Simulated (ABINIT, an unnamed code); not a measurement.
## ZrSe2 (P-3m1): one start, several treatments of the self-energy

How much does the gap of ZrSe2 (P-3m1) depend on the approximation to the self-energy?

Program: ABINIT 10.8.3. Level of theory: PBE and many-body steps on it, plane waves. Results are calculated unless marked as measured.

**The experiments to reproduce.**

- Gap 1.2 eV: fundamental indirect gap, quoted from earlier experiment; bulk crystal (quoted in “Stress-Tuned Optical Transitions in Layered 1T-MX2 (M= Hf, Zr, Sn; X= S, Se) Crystals”, 2022, arxiv:2210.12074).

Most raw output is cut from this account.

### Step 1. Set-up

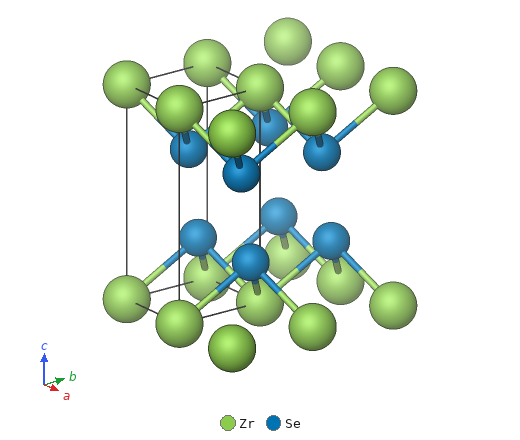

The starting structure, seen slightly off an axis (zirconium green, selenium blue). 2×2×1 cells are drawn. Bonds to atoms that aren't drawn are left out. Some periodic images of atoms are drawn too.

 The runs that relaxed it are not among those shown.

### Step 2. Empty states on the mesh, 3×3×2 mesh, 565 bands

This step: ABINIT 10.8.3; DFT, PBE, plane waves, norm-conserving pseudopotentials.

The sums over transitions need many empty states on a uniform mesh; this step solves for them.

Contents of run.abi:

```
acell 3*1.0 Angstrom
rprim 
  3.765999999623 0.000000000087 0.000000000000
  -1.882999999887 3.261451670282 0.000000000000
  0.000000000000 0.000000000000 6.150000000000
ntypat 2
znucl 40 34
natom 3
typat 1 2 2
xred 
  -0.000000000000 -0.000000000000 0.000000000000
  0.666666666667 0.333333333333 0.741954167904
  0.333333333333 0.666666666667 0.258045832096
pp_dirpath "pseudos"
pseudos "Zr.upf, Se.upf"
ecut 48
ngkpt 3 3 2
nshiftk 1
shiftk 0 0 0
kptopt 1
chksymbreak 0
iscf -2
irdden 1
istwfk *1
nband 565
nbdbuf 50
tolwfr 1e-09
nstep 60
prtvol 0
indata_prefix "in"
outdata_prefix "out"
tmpdata_prefix "tmp"
```

Started as:

```sh
OMP_NUM_THREADS=1 mpirun -n 8 abinit run.abi > log
```

The job ended after 20 min (8 MPI ranks of Arm Neoverse N1, shared host; peak memory 1.2 GiB).

Numbers from this step:

```yaml
gap: 0.4748 eV
k_of_the_valence_top: 0, 0, 0
k_of_the_conduction_bottom: 0.3333, 0, 0.5
least_direct_gap: 1.023 eV
k_points_computed: 6
lowest_point_of_the_top_converged_band_above_the_valence_top: 186.9281 eV
```

On this mesh the gap is 0.475 eV.

The density comes from a self-consistent run that is not shown.

### Step 3. Screening, 3×3×2 mesh, 227 bands, screening to 176.9 eV

The RPA dielectric matrix is built and inverted for each q.

This step: RPA screening on PBE, plane waves, norm-conserving pseudopotentials.

Edit run.abi of step 2 so:

```diff
@@ -21,10 +21,11 @@
 chksymbreak 0
-iscf -2
-irdden 1
 istwfk *1
-nband 565
-nbdbuf 50
-tolwfr 1e-09
-nstep 60
-prtvol 0
+occopt 1
+irdwfk 1
+optdriver 3
+nband 227
+ecuteps 6.5
+inclvkb 2
+awtr 1
+symchi 1
 indata_prefix "in"
```

Elapsed: 3 min, on 8 MPI ranks; peak memory 2.6 GiB; 23 min of CPU time.

This step gave:

- ε∞ with local fields, on this mesh, along the program's q direction: 33.23
- the same without local fields: 38.39
- plasma frequency: 33.09 eV
- plane waves in the screening matrix: 391

Local fields lower ε∞ by 13 %. On a Γ-centred mesh this coarse the value itself is usually too large, while a short band sum pulls it down.

### Step 4. G0W0, Godby-Needs plasmon pole

The self-energy is evaluated for the states that the input lists, and the levels follow from it, in one-shot runs by the linearised quasiparticle equation.

This step: G0W0 on PBE, plane waves, norm-conserving pseudopotentials.

Edit run.abi of step 3 so:

```diff
@@ -24,8 +24,17 @@
 irdwfk 1
-optdriver 3
+optdriver 4
 nband 227
+gwcalctyp 0
+ecutsigx 48
+symsigma 1
+nkptgw 2
+kptgw 
+  0.0000000000 0.0000000000 0.0000000000
+  0.3333333333 0.0000000000 0.5000000000
+bdgw 
+  28 32
+  29 32
 ecuteps 6.5
-inclvkb 2
-awtr 1
-symchi 1
+irdscr 1
+ppmodel 1
 indata_prefix "in"
```

Wall time 40 s (8 MPI ranks); peak memory 2.1 GiB; 5 min of CPU time.

This step gave:

| Quantity | Value |
| --- | --- |
| G0W0 gap on the points computed | 1.045 eV |
| starting gap on the mesh | 0.4748 eV |
| k of the valence top | 0, 0, 0 |
| k of the conduction bottom | 0.3333, 0, 0.5 |
| Z at the valence top | 0.792 |
| Z at the conduction bottom | 0.791 |
| least direct G0W0 gap on the computed points | 1.752 eV |

The gap on the mesh goes from 0.47 eV to 1.04 eV, a correction of +0.57 eV.

### Step 5. G0W0, von der Linden-Horsch plasmon pole

Edit run.abi of step 4 so:

```diff
@@ -38,3 +38,3 @@
 irdscr 1
-ppmodel 1
+ppmodel 3
 indata_prefix "in"
```

The job ended after 19 s (8 MPI ranks; peak memory 1.9 GiB).

This step gave:

```
G0W0 gap on the points computed              : 1.149 eV
starting gap on the mesh                     : 0.4748 eV
k of the valence top                         : 0, 0, 0
k of the conduction bottom                   : 0.3333, 0, 0.5
Z at the valence top                         : 0.864
Z at the conduction bottom                   : 0.865
least direct G0W0 gap on the computed points : 1.918 eV
```

Against G0W0 in ABINIT (3×3×2 mesh, 227 bands, screening to 176.9 eV, Godby-Needs plasmon pole), the gap moves by +0.104 eV.

### Step 6. G0W0, Engel-Farid plasmon pole

Edit run.abi of step 5 so:

```diff
@@ -38,3 +38,3 @@
 irdscr 1
-ppmodel 3
+ppmodel 4
 indata_prefix "in"
```

Elapsed: 20 s, on 8 MPI ranks; peak memory 1.9 GiB.

This step gave:

* G0W0 gap on the points computed: 1.135 eV
* starting gap on the mesh: 0.4748 eV
* k of the valence top: 0, 0, 0
* k of the conduction bottom: 0.3333, 0, 0.5
* least direct G0W0 gap on the computed points: 1.855 eV

Against G0W0 in ABINIT (3×3×2 mesh, 227 bands, screening to 176.9 eV, Godby-Needs plasmon pole), the gap moves by +0.090 eV.

### Step 7. One-shot Hartree-Fock

This step: one-shot Hartree-Fock on PBE, plane waves, norm-conserving pseudopotentials.

Edit run.abi of step 6 so:

```diff
@@ -25,4 +25,4 @@
 optdriver 4
-nband 227
-gwcalctyp 0
+nband 34
+gwcalctyp 5
 ecutsigx 48
@@ -36,5 +36,4 @@
   29 32
-ecuteps 6.5
-irdscr 1
-ppmodel 4
+ixc_sigma 40
+fftgw 31
 indata_prefix "in"
```

The job ended after 6.3 s (8 MPI ranks; peak memory 1.3 GiB).

Numbers from this step:

| Item | Value |
| --- | --- |
| quasiparticle gap on the points computed | 7.105 eV |
| starting gap on the mesh | 0.4748 eV |
| k of the valence top | 0, 0, 0 |
| k of the conduction bottom | 0.3333, 0, 0.5 |
| least direct quasiparticle gap on the computed points | 8.482 eV |

Against G0W0 in ABINIT (3×3×2 mesh, 227 bands, screening to 176.9 eV, Godby-Needs plasmon pole), the gap moves by +6.060 eV.

### Step 8. Side by side

Times are wall times on 8 MPI ranks of Arm Neoverse N1, shared host, good to a factor of about two. A run's time includes the screening step that it read.

| run | mesh | bands | screening cutoff (eV) | DFT gap (eV) | gap on the mesh (eV) | direct (eV) | ε∞ used | time |
| --- | --- | --- | --- | --- | --- | --- | --- | --- |
| G0W0, Godby-Needs plasmon pole | 3×3×2 | 227 | 176.9 | 0.475 | 1.045 | 1.752 | 33.23 | 3.7 min |
| G0W0, von der Linden-Horsch plasmon pole | 3×3×2 | 227 | 176.9 | 0.475 | 1.149 | 1.918 | 33.23 | 3.3 min |
| G0W0, Engel-Farid plasmon pole | 3×3×2 | 227 | 176.9 | 0.475 | 1.135 | 1.855 | 33.23 | 3.3 min |
| one-shot Hartree-Fock | 3×3×2 | - | - | 0.475 | 7.105 | 8.482 | - | 6.3 s |

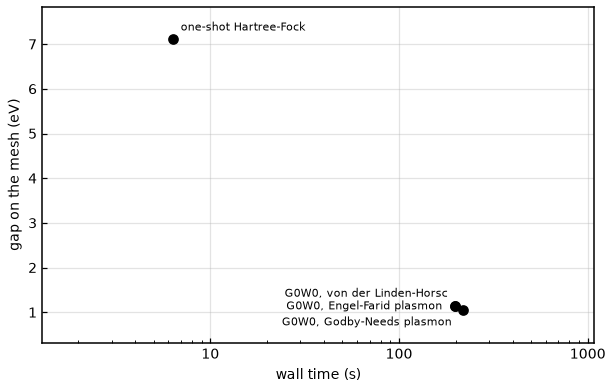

Result against wall time.

### Step 9. Summary of results

```json
{"G0W0, Godby-Needs plasmon pole": "1.045 eV", "G0W0, von der Linden-Horsch plasmon pole": "1.149 eV", "G0W0, Engel-Farid plasmon pole": "1.135 eV", "one-shot Hartree-Fock": "7.105 eV", "known limits": "not at the basis limit; mesh may overstate the screening; no spin-orbit coupling; coarse k mesh"}
```

**Reading.** G0W0, von der Linden-Horsch plasmon pole: +0.104 eV against G0W0, Godby-Needs plasmon pole. G0W0, Engel-Farid plasmon pole: +0.090 eV against G0W0, Godby-Needs plasmon pole. One-shot Hartree-Fock: +6.060 eV against G0W0, Godby-Needs plasmon pole. Bare exchange alone opens the gap to 7.11 eV; against G0W0, correlation takes back 6.06 eV. Against experiment, by G0W0, Godby-Needs plasmon pole: the gap of 1.04 eV lies −0.16 eV from the measured 1.2 eV (indirect, quoted 2022). These are gaps on the mesh, at modest bands and cutoff. The calculation has static nuclei and no excitons; a measured gap holds zero-point and thermal motion, which mostly lowers it. Bands and cutoff are finite, so the gap is not at the basis limit. The miss can reach some tenths of an eV and take either sign; the mesh is an error of its own. In the G0W0 runs levels were corrected at 2 k points alone, so a gap called «on the mesh» is the least over those, and an edge elsewhere would be missed. A denser mesh or path gives a starting gap of 0.19 eV: the GW mesh misses a band edge, so its gaps are not the fundamental one. The 3×3×2 mesh is coarse for this cell, which bears on the long-range parts of exchange and screening. For the PBE start: The RPA ε∞ on this mesh reaches over 25; with a narrow direct gap a coarse mesh can overstate it, and the correction is then too small. The many-body steps are scalar-relativistic: spin-orbit coupling is not in them.

[Paths, hosts, dates, memory and timing lines, banners, echoed tables and standing remarks are left out of the program output.]

[Logs are printed without paths, hosts, clocks, repeated set-up lines and the standing remarks that a program may print on its own settings, such as how far it seeks lower states.]

[Runs of the session that timed out or met a known fault of the program may be left out.]

[Hosts, paths, dates, database ids (printed as entryN), source tags and the programs' standing remarks are cut or masked in the printed files.]

[G0W0 gaps are taken among the corrected bands and points alone; a level outside them can change the order at an edge.]

[Where the unnamed code stands beside ABINIT at settings called matched, ABINIT's density can come from a denser mesh and the files from another edition; pairs whose starting gaps differed by over 0.03 eV were left out, so agreement reads better than it is.]
